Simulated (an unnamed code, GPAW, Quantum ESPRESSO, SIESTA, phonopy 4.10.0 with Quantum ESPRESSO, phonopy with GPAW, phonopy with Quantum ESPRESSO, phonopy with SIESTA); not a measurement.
# NaCl (Fm-3m): zone-centre modes from displaced atoms

Aim: the zone-centre modes of NaCl (Fm-3m) from the forces on displaced atoms, in more than one program.

Program: Quantum ESPRESSO 7.5. Level of theory: DFT LDA, plane waves, GBRV ultrasoft pseudopotentials (first level). Results are calculated unless marked as measured.

The database entry behind the starting cell differs from later determinations by our own check (an axis about 0.4 % short against later determinations), so it need not match the best structure at ambient conditions.

## (1) Set-up

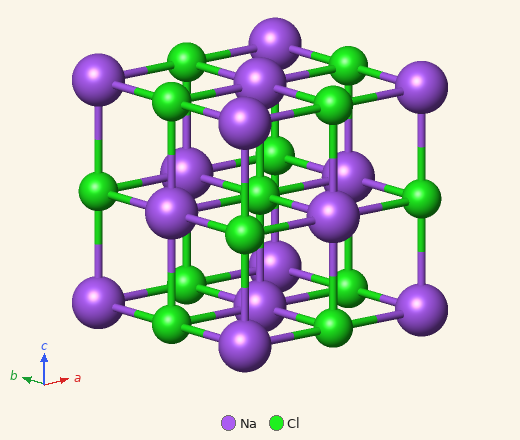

The starting structure, seen from a free direction (sodium purple, chlorine green). This picture shows the conventional cell, with its axes. Some periodic images of atoms are drawn too.

## (2) A first look

A cheap run with smearing and empty bands tells whether the crystal has a gap, which sets the smearing width and the k meshes later on.

This step: DFT LDA, scalar-relativistic, plane waves, PAW; PAW set soft_1 (unnamed code).

Contents of input.yaml:

```yaml
crystal:
  lattice:
    - [0.0, 2.81, 2.81]
    - [2.81, 0.0, 2.81]
    - [2.81, 2.81, 0.0]
  atoms:
    - { symbol: Na, position: [0.0, 0.0, 0.0] }
    - { symbol: Cl, position: [0.5, 0.5, 0.5] }
kpoints:
  mp_grid: { grid: [6, 6, 6] }
hamiltonian:
  xc: lda
  pseudopotentials: { kind: paw, paw: { folder: soft_1 }, xc_functional: pbe }
scf:
  occupations: { method: gaussian, width: 0.1 }
output:
  forces: true
  stress: true
  eigenvalues: true
```

Command:

```
$ dft run input.yaml --threads 4 --pin off --max-ram 9216MiB --backend cpu --events-out ev --progress --plain --runs-dir out
```

Numbers of over 12 decimals in the logs are rounded to 6 here.

The program printed:

```text
Engine: dft, x86_64-unknown-linux-gnu
Pseudopotentials: kind: paw
Pseudopotential: Na, paw, valence charge 9, recommended cutoff 420 eV (normal), soft_1/Na.paw
Pseudopotential: Cl, paw, valence charge 7, recommended cutoff 420 eV (normal), soft_1/Cl.paw
Functional definition: SPW92
  exchange = slater_x
  correlation = pw_c
Crystal: 2 atoms, lattice volume = 44.376 Å³
Basis set: ecut = 420 eV, 893 PW (Γ)
Bands: 12, of which v1, the nominal top of the filled ones, is band 8 counted from 1 (7 counted from 0)
Symmetry: 48 space group operations
Space group: Fm-3m (ITA 225), of the structure as read, at distance tolerance 3.5e-5 Å
k-points: 16 of 216
Non-local potential: Na, projectors of the file, l = 0: 3, l = 1: 2, l = 2: 1
Non-local potential: Cl, projectors of the file, l = 0: 2, l = 1: 2, l = 2: 1
PAW form: soft (Blöchl's): semilocal exchange-correlation on the pseudo side does not see the compensation charge
[...]
E_ewald      = -939.485157
  E_core_change = 0.331382  (= ΣΔE_core)
  E_smearing   = -0.000000  (= −TS)
  E_closure    = -0.000000  (closes the sum)
  Σ components = -2514.306467   (vs F -2514.306467, Δ=0.00e0)
--- Forces (eV/Å), atoms counted from 1 ---
  atom   1  Na    -0.00000000     0.00000000    -0.00000000
  atom   2  Cl     0.00000000    -0.00000000    -0.00000000
  max |Σ_I F_I| component: 6.89e-30 eV/Å
--- Stress (GPa, compression-positive) ---
       -2.215562       0.000000      -0.000000
       -0.000000      -2.215562      -0.000000
       -0.000000       0.000000      -2.215562
  P = ⅓ Tr σ = -2.2156 GPa (-22.156 kbar)
--- Band table (eV; the first three rows and the last of 16) ---
  k-point 0: bands = [... 4 lower, -11.7458, 0.8836, 0.8836, 0.8836, 5.6179, 11.6509, 11.6509, 11.6509]
  k-point 1: bands = [... 4 lower, -11.6595, 0.2320, 0.8102, 0.8102, 6.4631, 10.8588, 11.9330, 11.9330]
  k-point 2: bands = [... 4 lower, -11.4790, -0.7535, 0.6705, 0.6705, 7.5772, 10.6573, 11.7350, 11.7350]
  k-point 15: bands = [... 4 lower, -11.3198, -0.6461, -0.0879, 0.1200, 8.9328, 9.4279, 11.0739, 12.6036]
[key lines of the parts left out:]
SCF converged after 7 iterations
Free energy (F): -2514.306467 eV
Fermi energy:    3.251905 eV
```

The job ended after 2.5 s (4 threads of Intel Xeon at 2.50GHz (Skylake/Cascade Lake), shared host; peak memory 0.28 GiB; 2 s of CPU time).

Worked out from the results:

* pressure: -2.216 GPa
* gap on the k-mesh: 4.734 eV
* volume per atom: 22.19 Å³

A gap of 4.7 eV opens on this mesh, so the crystal is taken as an insulator; the start stands at -2.2 GPa.

## (3) Relaxing the cell, Quantum ESPRESSO LDA

A level has its own equilibrium cell, which is sought here; levels that aren't relaxed below take the first one's cell. Plane waves with GBRV ultrasoft potentials: the basis doesn't move with the atoms and converges with the cutoff.

This step: DFT LDA, plane waves, GBRV ultrasoft pseudopotentials (Quantum ESPRESSO 7.5).

Contents of relax.py:

```python
import os
import numpy as np
from ase.io import read, write
from ase.calculators.espresso import Espresso, EspressoProfile
from ase.constraints import FixSymmetry
from ase.optimize import BFGS
from ase.filters import FrechetCellFilter

def calculator(label):
    return Espresso(profile=EspressoProfile(command='mpirun -n 4 pw.x -nk 4', pseudo_dir=os.path.abspath('pseudo')), directory=label,
                    pseudopotentials={'Na': 'Na.upf', 'Cl': 'Cl.upf'}, kpts=(6, 6, 6),
                    input_data=dict(ecutwfc=61.0, ecutrho=366.0, occupations='smearing', smearing='gaussian', degauss=0.002, conv_thr=1e-10,
                                    mixing_beta=0.7, electron_maxstep=200, tprnfor=True, tstress=True))

atoms = read('POSCAR')
atoms.set_constraint(FixSymmetry(atoms, symprec=1e-3))
atoms.calc = calculator('relax')
opt = BFGS(FrechetCellFilter(atoms), trajectory='relax.traj')
if not opt.run(fmax=0.002, steps=80):
    raise RuntimeError('relaxation not converged')
print('cell', atoms.cell.cellpar().round(4), 'volume per atom', round(atoms.get_volume() / len(atoms), 4))
```

Contents of POSCAR:

```
Na Cl
 1.0000000000000000
     0.0000000000000000    2.8100000000000001    2.8100000000000001
     2.8100000000000001    0.0000000000000000    2.8100000000000001
     2.8100000000000001    2.8100000000000001    0.0000000000000000
 Na  Cl 
   1   1
Direct
  0.0000000000000000  0.0000000000000000 -0.0000000000000000
  0.5000000000000000  0.5000000000000000  0.5000000000000000
```

Command:

```
$ python relax.py
```

The program printed:

```text
[clock times left out]
Step          Energy          fmax
BFGS:    0    -1750.847786        0.293053
BFGS:    1    -1750.851316        0.272168
BFGS:    2    -1750.871061        0.035890
BFGS:    3    -1750.871402        0.003785
BFGS:    4    -1750.871404        0.000075
cell [ 3.87  3.87  3.87 60.   60.   60.  ] volume per atom 20.4926
```

Hardware: 4 MPI ranks.

Step by step:

```
step  energy less that of the first step (eV)  volume (Å³)
   1                                   0.0000        44.38
   2                                  -0.0035        44.10
   3                                  -0.0233        40.63
   4                                  -0.0236        41.02
   5                                  -0.0236        40.99
```

```
conventional cell, symmetrised  before  after  change
                         a (Å)   5.620  5.473  -2.6 %
                         b (Å)   5.620  5.473  -2.6 %
                         c (Å)   5.620  5.473  -2.6 %
              volume (Å³/atom)   22.19  20.49  -7.6 %
```

The relaxed structure:

```xyz
2
Lattice="0.0000 2.7365 2.7365 2.7365 0.0000 2.7365 2.7365 2.7365 0.0000" Properties=species:S:1:pos:R:3 pbc="T T T"
Na    0.0000    0.0000    0.0000
Cl    2.7365    2.7365    2.7365
```

Numbers from this step:

- volume per atom: 20.49 Å³

The cutoff is raised for this step, since the stress converges more slowly than the forces and a low one would shrink the cell.

## (4) Displaced cells, Quantum ESPRESSO LDA (own cell)

At the zone centre all cells move alike, so single atoms of the unit cell are moved, by 0.02 Å along the few directions that symmetry leaves unlike.

Contents of forces.py:

```python
import os
import numpy as np
from ase.io import read, write
from ase.calculators.espresso import Espresso, EspressoProfile
from glob import glob

def calculator(label):
    return Espresso(profile=EspressoProfile(command='mpirun -n 4 pw.x -nk 4', pseudo_dir=os.path.abspath('pseudo')), directory=label,
                    pseudopotentials={'Na': 'Na.upf', 'Cl': 'Cl.upf'}, kpts=(6, 6, 6),
                    input_data=dict(ecutwfc=45.0, ecutrho=270.0, occupations='smearing', smearing='gaussian', degauss=0.002, conv_thr=1e-10,
                                    mixing_beta=0.7, electron_maxstep=200, tprnfor=True, tstress=False))

forces = []
for name in sorted(glob('POSCAR-*')):
    atoms = read(name, format='vasp')
    atoms.calc = calculator(name.replace('POSCAR', 'disp'))
    forces.append(atoms.get_forces())
    print(name, 'energy', round(atoms.get_potential_energy(), 6), 'eV  largest force', round(float(abs(forces[-1]).max()), 5), 'eV/A', flush=True)
np.save('forces.npy', np.array(forces))
```

Contents of POSCAR:

```
Na Cl
 1.0000000000000000
     0.0000000000000000    2.7365203999999999    2.7365203999999999
     2.7365203999999999    0.0000000000000000    2.7365203999999999
     2.7365203999999999    2.7365203999999999    0.0000000000000000
 Na  Cl 
   1   1
Direct
  0.0000000000000000  0.0000000000000000 -0.0000000000000000
  0.5000000000000000  0.5000000000000000  0.5000000000000000
```

Contents of displace.py:

```python
import phonopy
from phonopy.interface.calculator import read_crystal_structure, write_supercells_with_displacements

cell, info = read_crystal_structure('POSCAR', interface_mode='vasp')
ph = phonopy.Phonopy(cell, supercell_matrix=[1, 1, 1], primitive_matrix='P')
ph.generate_displacements(distance=0.02)
write_supercells_with_displacements('vasp', ph.supercell, ph.supercells_with_displacements)
ph.save('phonopy_disp.yaml')
print(len(ph.supercells_with_displacements), 'displaced supercells of', len(ph.supercell), 'atoms')
```

Command:

```
$ python displace.py
$ python forces.py
```

The program printed:

```text
POSCAR-001 energy -1750.868004 eV  largest force 0.0259 eV/A
POSCAR-002 energy -1750.867979 eV  largest force 0.02596 eV/A
```

Hardware: 4 MPI ranks.

The largest force component is 0.026 eV/Å. The forces are taken at 45 Ry, well under the cutoff of the relaxation, so they carry a larger basis error.

## (5) From forces to phonons, Quantum ESPRESSO LDA (own cell)

Forces over shifts give the constants, symmetry fills in the rest, and the drift of the forces is removed so that the acoustic modes vanish at Γ.

Contents of phonons.py:

```python
import numpy as np
import phonopy

ph = phonopy.load('phonopy_disp.yaml', produce_fc=False, is_nac=False)
f = np.load('forces.npy')
ph.forces = f - f.mean(axis=1, keepdims=True)
ph.produce_force_constants()
ph.symmetrize_force_constants()
ph.run_qpoints([[0, 0, 0]])
print('THz', np.round(ph.qpoints.frequencies[0], 3))
ph.set_irreps([0, 0, 0], degeneracy_tolerance=0.05)
ph.show_irreps()
```

Command:

```
$ python phonons.py
```

The program printed:

```text
THz [-0.     0.     0.     5.668  5.668  5.668]

-------------------------------
  Irreducible representations
-------------------------------
q-point: [0. 0. 0.]
Point group: m-3m
Point group at q-point: m-3m

Original rotation matrices:

     1         2         3         4         5         6
 --------  --------  --------  --------  --------  --------
  1  0  0  -1  0  0   1  1  1  -1 -1 -1   0  1  0   0 -1  0
  0  1  0   0 -1  0   0  0 -1   0  0  1   1  0  0  -1  0  0
  0  0  1   0  0 -1  -1  0  0   1  0  0  -1 -1 -1   1  1  1

     7         8         9        10        11        12
 --------  --------  --------  --------  --------  --------
  0  0 -1   0  0  1  -1 -1 -1   1  1  1   0 -1  0   0  1  0
  1  1  1  -1 -1 -1   0  0  1   0  0 -1  -1  0  0   1  0  0
  0 -1  0   0  1  0   0  1  0   0 -1  0   0  0 -1   0  0  1

    13        14        15        16        17        18
 --------  --------  --------  --------  --------  --------
  0  0  1   0  0 -1  -1  0  0   1  0  0   0  0  1   0  0 -1
 -1 -1 -1   1  1  1   0 -1  0   0  1  0   1  0  0  -1  0  0
  1  0  0  -1  0  0   1  1  1  -1 -1 -1   0  1  0   0 -1  0

    19        20        21        22        23        24
 --------  --------  --------  --------  --------  --------
 -1  0  0   1  0  0  -1 -1 -1   1  1  1   0 -1  0   0  1  0
  1  1  1  -1 -1 -1   0  1  0   0 -1  0   0  0 -1   0  0  1
  0  0 -1   0  0  1   1  0  0  -1  0  0   1  1  1  -1 -1 -1

    25        26        27        28        29        30
 --------  --------  --------  --------  --------  --------
  0  1  0   0 -1  0   0  0 -1   0  0  1   1  0  0  -1  0  0
 -1 -1 -1   1  1  1   0 -1  0   0  1  0   0  0  1   0  0 -1
  0  0  1   0  0 -1  -1  0  0   1  0  0  -1 -1 -1   1  1  1

    31        32        33        34        35        36
 --------  --------  --------  --------  --------  --------
  1  1  1  -1 -1 -1   0  1  0   0 -1  0   0  0 -1   0  0  1
[...]
37        38        39        40        41        42
 --------  --------  --------  --------  --------  --------
[...]
43        44        45        46        47        48
 --------  --------  --------  --------  --------  --------
[...]
Transformation matrix:

 0.000  0.500  0.500
 0.500  0.000  0.500
 0.500  0.500  0.000

Rotation matrices after transformation matrix:

     E         i        C4        S4       C4^2       sgh
 --------  --------  --------  --------  --------  --------
[...]
C4        S4       C4^2       sgh       C2        sgd
 --------  --------  --------  --------  --------  --------
[...]
C4^2       sgh       C2        sgd       C3        S6
 --------  --------  --------  --------  --------  --------
[...]
C2        sgd       C3        S6        C4        S4
 --------  --------  --------  --------  --------  --------
[...]
C3        S6        C2        sgd       C3        S6
 --------  --------  --------  --------  --------  --------
[...]
C4        S4        C3        S6        C4        S4
 --------  --------  --------  --------  --------  --------
[...]
0  1  0   0 -1  0   0  0  1   0  0 -1   0  0  1   0  0 -1
  1  0  0  -1  0  0   1  0  0  -1  0  0   0 -1  0   0  1  0

    C3        S6        C2        sgd       C3        S6
 --------  --------  --------  --------  --------  --------
  0 -1  0   0  1  0  -1  0  0   1  0  0   0 -1  0   0  1  0
  0  0  1   0  0 -1   0  0  1   0  0 -1   0  0 -1   0  0  1
 -1  0  0   1  0  0   0  1  0   0 -1  0   1  0  0  -1  0  0

    C2        sgd       C3        S6        C4        S4
 --------  --------  --------  --------  --------  --------
 -1  0  0   1  0  0   0  1  0   0 -1  0   1  0  0  -1  0  0
  0  0 -1   0  0  1   0  0 -1   0  0  1   0  0 -1   0  0  1
  0 -1  0   0  1  0  -1  0  0   1  0  0   0  1  0   0 -1  0

Character table:

  1 (  -0.000): T1u
    ( 3,   0.0) ( 3, 180.0) ( 1,   0.0) ( 1, 180.0) ( 1, 180.0) ( 1,   0.0)
    ( 1,   0.0) ( 1, 180.0) ( 1, 180.0) ( 1,   0.0) ( 1, 180.0) ( 1,   0.0)
    ( 1, 180.0) ( 1,   0.0) ( 1, 180.0) ( 1,   0.0) ( 0,   0.0) ( 0,   0.0)
    ( 1, 180.0) ( 1,   0.0) ( 0,   0.0) ( 0,   0.0) ( 1,   0.0) ( 1, 180.0)
    ( 0,   0.0) ( 0,   0.0) ( 1, 180.0) ( 1,   0.0) ( 0,   0.0) ( 0,   0.0)
    ( 1,   0.0) ( 1, 180.0) ( 0,   0.0) ( 0,   0.0) ( 1,   0.0) ( 1, 180.0)
    ( 0,   0.0) ( 0,   0.0) ( 1, 180.0) ( 1,   0.0) ( 0,   0.0) ( 0,   0.0)
    ( 1, 180.0) ( 1,   0.0) ( 0,   0.0) ( 0,   0.0) ( 1,   0.0) ( 1, 180.0)

  4 (   5.668): T1u
    ( 3,   0.0) ( 3, 180.0) ( 1,   0.0) ( 1, 180.0) ( 1, 180.0) ( 1,   0.0)
    ( 1,   0.0) ( 1, 180.0) ( 1, 180.0) ( 1,   0.0) ( 1, 180.0) ( 1,   0.0)
    ( 1, 180.0) ( 1,   0.0) ( 1, 180.0) ( 1,   0.0) ( 0,   0.0) ( 0,   0.0)
    ( 1, 180.0) ( 1,   0.0) ( 0,   0.0) ( 0,   0.0) ( 1,   0.0) ( 1, 180.0)
    ( 0,   0.0) ( 0,   0.0) ( 1, 180.0) ( 1,   0.0) ( 0,   0.0) ( 0,   0.0)
    ( 1,   0.0) ( 1, 180.0) ( 0,   0.0) ( 0,   0.0) ( 1,   0.0) ( 1, 180.0)
    ( 0,   0.0) ( 0,   0.0) ( 1, 180.0) ( 1,   0.0) ( 0,   0.0) ( 0,   0.0)
    ( 1, 180.0) ( 1,   0.0) ( 0,   0.0) ( 0,   0.0) ( 1,   0.0) ( 1, 180.0)
```

Worked out from the results:

| Item | Value |
| --- | --- |
| highest optical zone-centre mode (no LO-TO term) | 189.1 cm⁻¹ |
| lowest optical zone-centre mode | 189.1 cm⁻¹ |

No LO-TO term; unit eigenvectors of the mass-weighted matrix. Modes at Γ, with each element's share of the kinetic energy:

```
mode  frequency (cm⁻¹)  symmetry  Na %  Cl %
   1               0.0       T1u    39    61
   2               0.0       T1u    39    61
   3               0.0       T1u    39    61
   4             189.1       T1u    61    39
   5             189.1       T1u    61    39
   6             189.1       T1u    61    39
```

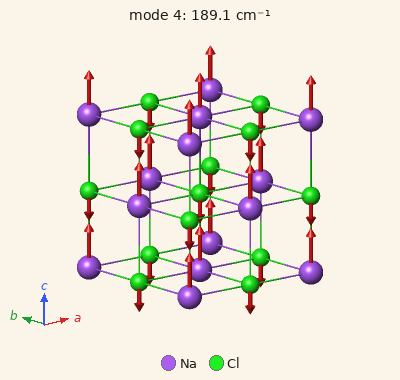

Displacement patterns of mode 4 at Γ; arrows are exaggerated. Some periodic images of atoms are drawn too.

The lowest optical mode at Γ lies at 189 cm⁻¹.

## (6) Relaxing the cell, GPAW LDA

A level has its own equilibrium cell, which is sought here; levels that aren't relaxed below take the first one's cell. Plane waves don't move with the atoms and converge with the cutoff; the PAW setups add fixed atomic parts.

This step: DFT LDA, scalar-relativistic, plane waves, GPAW PAW setups (GPAW 26.7.0).

Contents of relax.py:

```python
import os
import numpy as np
from ase.io import read, write
from gpaw import GPAW, PW, FermiDirac
from ase.constraints import FixSymmetry
from ase.optimize import BFGS
from ase.filters import FrechetCellFilter

def calculator(label):
    return GPAW(mode=PW(850), xc='LDA', kpts={'size': (8, 8, 8), 'gamma': True}, occupations=FermiDirac(0.01),
                convergence={'forces': 1e-4, 'density': 1e-7}, maxiter=200, txt=label + '.txt')

atoms = read('POSCAR')
atoms.set_constraint(FixSymmetry(atoms, symprec=1e-3))
atoms.calc = calculator('relax')
opt = BFGS(FrechetCellFilter(atoms), trajectory='relax.traj')
if not opt.run(fmax=0.002, steps=80):
    raise RuntimeError('relaxation not converged')
print('cell', atoms.cell.cellpar().round(4), 'volume per atom', round(atoms.get_volume() / len(atoms), 4))
```

POSCAR is that of step 4.

Command:

```
$ mpirun -n 4 gpaw python relax.py
```

The program printed:

```text
[clock times left out]
Step          Energy          fmax
BFGS:    0       -7.404177        0.001348
cell [ 3.87  3.87  3.87 60.   60.   60.  ] volume per atom 20.4926
cell [ 3.87  3.87  3.87 60.   60.   60.  ] volume per atom 20.4926
cell [ 3.87  3.87  3.87 60.   60.   60.  ] volume per atom 20.4926
cell [ 3.87  3.87  3.87 60.   60.   60.  ] volume per atom 20.4926
```

Hardware: 4 MPI ranks.

Little changed from the start: no atom moved by 0.005 Å and no cell edge by 0.1 %.

Its volume is that of the first level within 0.05 %. The cutoff is raised for this step, since the stress converges more slowly than the forces and a low one would shrink the cell.

## (7) Forces on displaced atoms, GPAW LDA (own cell)

Contents of forces.py:

```python
import os
import numpy as np
from ase.io import read, write
from gpaw import GPAW, PW, FermiDirac
from glob import glob
from ase.parallel import parprint, world

def calculator(label):
    return GPAW(mode=PW(650), xc='LDA', kpts={'size': (8, 8, 8), 'gamma': True}, occupations=FermiDirac(0.01),
                convergence={'forces': 1e-4, 'density': 1e-7}, maxiter=200, txt=label + '.txt')

forces = []
for name in sorted(glob('POSCAR-*')):
    atoms = read(name, format='vasp')
    atoms.calc = calculator(name.replace('POSCAR', 'disp'))
    forces.append(atoms.get_forces())
    parprint(name, 'energy', round(atoms.get_potential_energy(), 6), 'eV  largest force', round(float(abs(forces[-1]).max()), 5), 'eV/A', flush=True)
if world.rank == 0:
    np.save('forces.npy', np.array(forces))
```

POSCAR is that of step 6.

displace.py is that of step 4.

Command:

```
$ python displace.py
$ mpirun -n 4 gpaw python forces.py
```

The program printed:

```text
POSCAR-001 energy -7.400663 eV  largest force 0.02566 eV/A
POSCAR-002 energy -7.400663 eV  largest force 0.02566 eV/A
```

Hardware: 4 MPI ranks.

Numbers from this step:

```yaml
net_force_left_over_by_displaced_cell: 0, 0 eV/Å
```

The largest force component is 0.026 eV/Å. The forces are taken at 650 eV, well under the cutoff of the relaxation, so they carry a larger basis error.

[end of part 1 of 2]

[Host names and launcher messages were left out of these logs when they were recorded.]

[Logs are printed without paths, hosts, clocks, repeated set-up lines and the standing remarks that a program may print on its own settings, such as how far it seeks lower states.]

[Hosts, paths, dates, database ids (printed as entryN), source tags and the programs' standing remarks are cut or masked in the printed files.]
